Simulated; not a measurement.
# Neighbours in Y₂Ti₂O₇, shell by shell

Y₂Ti₂O₇, cubic, space group Fd3̄m (No. 227), a = 10.095 Å. This is the relaxed structure, by r²SCAN.

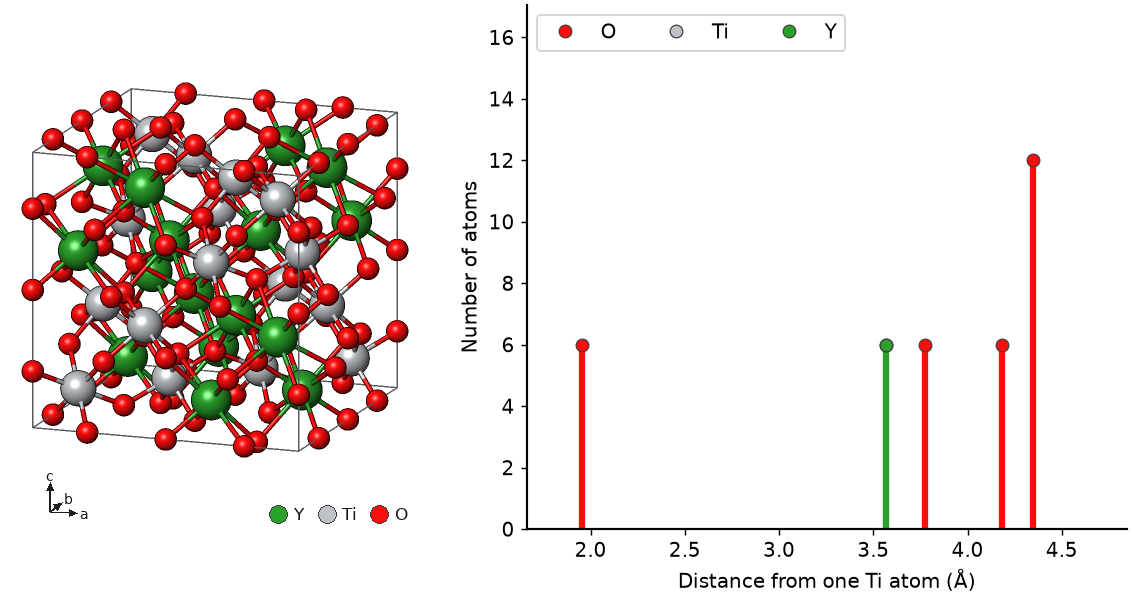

Counting outward from one Ti, the atoms come in shells: 6 O at 1.96 Å, 6 Ti at 3.57 Å, 6 Y at 3.57 Å and 6 O at 3.78 Å. A pair distribution function has its peaks at these distances, each broadened by the atoms' motion. The nearest other Ti atoms lie 3.57 Å away, 1.82 times as far as the first shell.

| distance (Å) | element | atoms |
| --- | --- | --- |
| 1.957 | O | 6 |
| 3.569 | Ti | 6 |
| 3.569 | Y | 6 |
| 3.776 | O | 6 |
| 4.185 | O | 6 |
| 4.345 | O | 12 |

Cost of the run (cell relaxation, r2SCAN, Y2Ti2O7, 22 atoms, k-mesh 5×5×5, cutoff 500 eV): 34 s of wall time on 4 threads of Arm Neoverse V2, shared host.
